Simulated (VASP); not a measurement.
# Electron bands of CO₂, by element

CO₂, tetragonal, space group I4̄2d (No. 122); a = 3.925 Å and c = 5.938 Å. An r²SCAN calculation by VASP (8 × 8 × 8 k-points). The size of the dots shows how much of each state lies on each element, as shares of the weight projected on atoms.

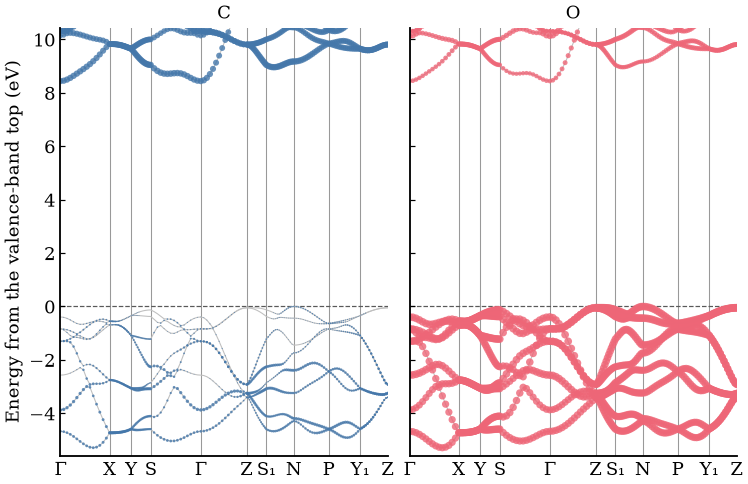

At the valence-band top, at N, 96 % of the weight lies on O and 4 % on C. At the conduction-band bottom, at Γ, 65 % of the weight lies on C and 35 % on O. On the lines shown, the highest filled state is at N, the lowest empty one at Γ. The gap between them is 8.44 eV and indirect; the smallest vertical gap is 8.83 eV, at Γ.

Measured cost: 3.6 min on 4 MPI ranks of AMD EPYC 7R43 (Zen 3), shared host (VASP, SCF and bands, r2SCAN, CO2, 6 atoms, k-mesh 8×8×8, cutoff 520 eV).
